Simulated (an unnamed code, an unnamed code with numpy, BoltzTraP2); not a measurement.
# MgI2: Seebeck coefficient, 900 K against p-type doping, fitted and tested on a withheld row

The database entry behind the starting cell has ideal inner coordinates that were not refined, so it need not match the best structure at ambient conditions.

System: MgI2, 1 Mg and 2 I in the cell, space group P-3m1. Cell as run: a = 4.140, b = 4.140, c = 6.880 Å, angles 90.0, 90.0, 120.0°, 3 atoms. From the study “MgI2: band edges, effective masses and transport”.

Method: DFT LDA, scalar-relativistic, plane waves, PAW (unnamed code). Settings shared by all rows: cutoff 420 eV, Gaussian occupations. The order of the valleys is fragile: by their volume potentials in LDA the Γ valley drops below the k = (0, 0.47, 0.32) valley at a volume change of about +4.9 %. Semilocal functionals usually give gaps that are too small, and light masses that are too light along with them. Spin–orbit coupling is left out, which can shift and split bands of the heavier elements. If the crystal is layered, the relaxed spacing and all that follows from it lack the dispersion forces that bind the layers.

Boltzmann transport in rigid bands with a constant relaxation time, without phonon drag. Mean of the diagonal.

Computed values, one withheld:

| p-type doping (cm⁻³) | Seebeck coefficient, 900 K (μV/K) |
| --- | --- |
| 1.000e17 | 1012.3 |
| 1.000e18 | 813.9 |
| 3.000e18 | 719.2 |
| 1.000e19 | ? |
| 3.000e19 | 521.2 |
| 1.000e20 | 418.3 |
| 3.000e20 | 326.0 |
| 1.000e21 | 228.8 |

Q: Choose a law, fit it, and give the withheld Seebeck coefficient, 900 K (p-type doping = 1.000e19 cm⁻³).

**Law.** For a non-degenerate semiconductor the Seebeck coefficient moves by (k/e) ln 10 = 198 μV/K for each decade of carriers, a straight line in log10 n. Only rows with |S| over 200 μV/K (a picked bound, near the onset of degeneracy) and past any maximum of |S| are used. In symbols, S = c0 + c1 log10 n, with Seebeck coefficient, 900 K in μV/K.

**Fit.** Least squares on 7 rows: the means are 19.2044 for log10 n and 577.1 for the value; the sums about the means are Sxx = 12.39 and Sxy = -2434.46. So c1 = Sxy/Sxx = -196.485 and c0 = 577.1 − c1 × 19.2044 = 4350.48.

| p-type doping (cm⁻³) | log10 n | computed | fit | computed − fit |
| --- | --- | --- | --- | --- |
| 1.000e17 | 17 | 1012.3 | 1010.23 | 2.07 |
| 1.000e18 | 18 | 813.9 | 813.75 | 0.15 |
| 3.000e18 | 18.477 | 719.2 | 720.03 | -0.83 |
| 3.000e19 | 19.477 | 521.2 | 523.54 | -2.34 |
| 1.000e20 | 20 | 418.3 | 420.78 | -2.48 |
| 3.000e20 | 20.477 | 326.0 | 327.06 | -1.06 |
| 1.000e21 | 21 | 228.8 | 224.29 | 4.51 |

The slope is -196 μV/K a decade, 99 % of the non-degenerate 198.

**Prediction.** At p-type doping = 1.000e19 cm⁻³, log10 n = 19, so the law predicts 617.26 μV/K. The computed value is 615.6 μV/K, 1.66 below the prediction (0.3 % of it). The row lies between fitted rows, so this is an interpolation. The miss is smaller than the rms residual of the fit, 2.33.

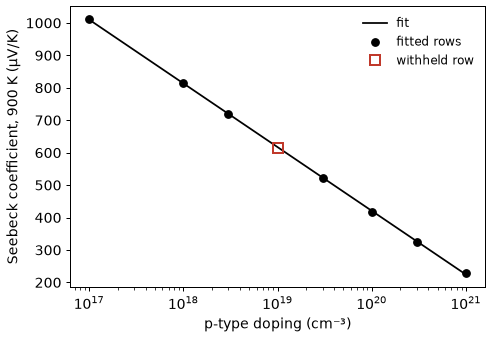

The rows, the fitted law and the withheld row.

Measured cost of this study's runs, whether or not they are used above (unnamed code, LDA, MgI2, 3 atoms, k-mesh 6×6×4, cutoff 420 eV), all on 2 threads of AMD EPYC 9R45 (Zen 5), shared host:

| run | dense mesh | runs | wall time |
| --- | --- | --- | --- |
| SCF | – | 1 | 0.67 s |
| relaxation of atoms | – | 2 | 2.9 to 3 s each |
| SCF, dense-mesh levels and bands, from a saved state | 18×18×8 | 1 | 5.8 s |
| SCF and states at listed k-points, from a saved state | – | 3 | 1.1 to 4.2 s each |

[Hosts, paths, dates, database ids (printed as entryN), source tags and the programs' standing remarks are cut or masked in the printed files.]
